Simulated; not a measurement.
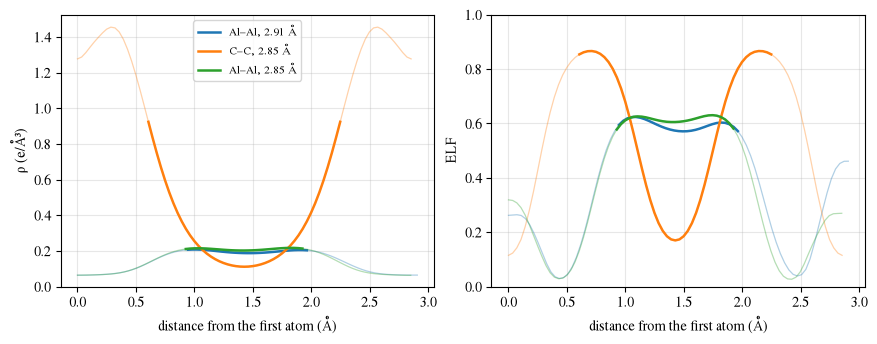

Figure 1: Al8C (slab). Valence electron density and electron localisation function along straight lines between neighbouring atoms. Thin, pale parts lie inside the atomic spheres.

Not relaxed (largest force 0.8 eV/Å).

These are results of an electronic-structure code, DFT PBE, scalar-relativistic, plane waves, PAW, not measurements.

Core electrons are frozen (PAW), and the valence fields are smoothed inside the atomic spheres.

What can be read from the curves?

Answer. Al–Al (2.91 Å): ρ is about 0.19 e/Å³ halfway; the ELF peaks at about 0.60 between the atoms.
C–C (2.85 Å): the density is about 0.11 e/Å³ at the midpoint; the ELF is about 0.15 at the midpoint (no shared electron pair shows on this line).
Al–Al (2.85 Å): ρ at the midpoint is about 0.2 e/Å³; the ELF peaks at about 0.65 between the atoms.

Time and hardware: the PBE single point behind this (9 atoms in its input) took 9.8 s (wall time) on one thread of Arm Neoverse V1, with a peak memory of 0.38 GiB. The host was shared with other jobs. The program was a development build.
